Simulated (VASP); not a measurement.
# How the atoms of CoSi₂ vibrate

CoSi₂ in the cubic space group Fm3̄m. The arrows show how the atoms move in two of the vibrations at the zone centre; half a period later all arrows turn round. Modes computed with RPBE in VASP (12 × 12 × 12 k-points), at the computed lattice constants.

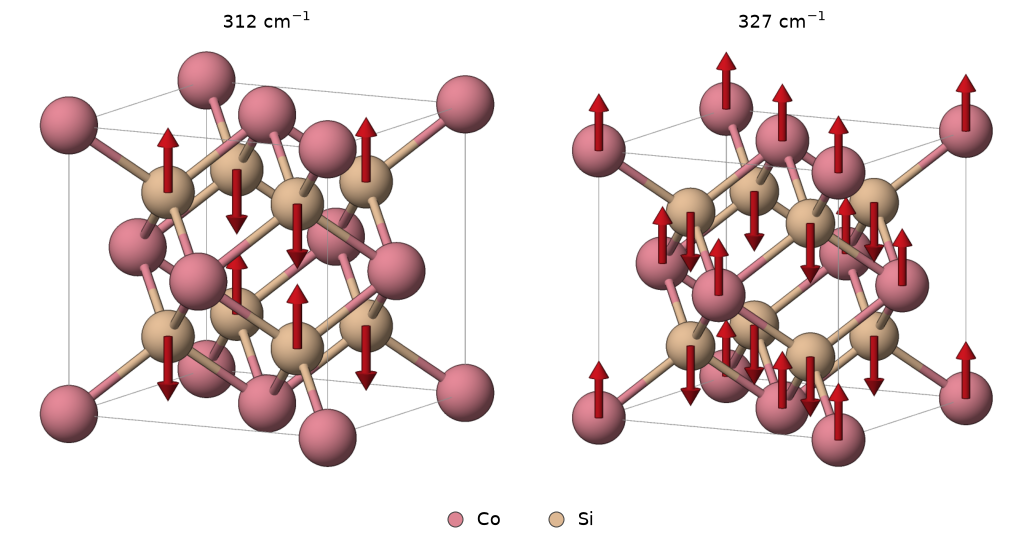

The mode at 312 cm⁻¹ is threefold, so the motion can also point elsewhere; in it only Si atoms move. The mode at 327 cm⁻¹ is threefold, so the motion can also point elsewhere; in it Si has 51 % of the kinetic energy.

The run is spin-polarised.

Measured cost: 3.9 min on 8 MPI ranks of AMD EPYC 7R43 (Zen 3), shared host (VASP, DFPT phonons, RPBE, spin-polarised, CoSi2, 3 atoms, k-mesh 12×12×12, cutoff 450 eV).
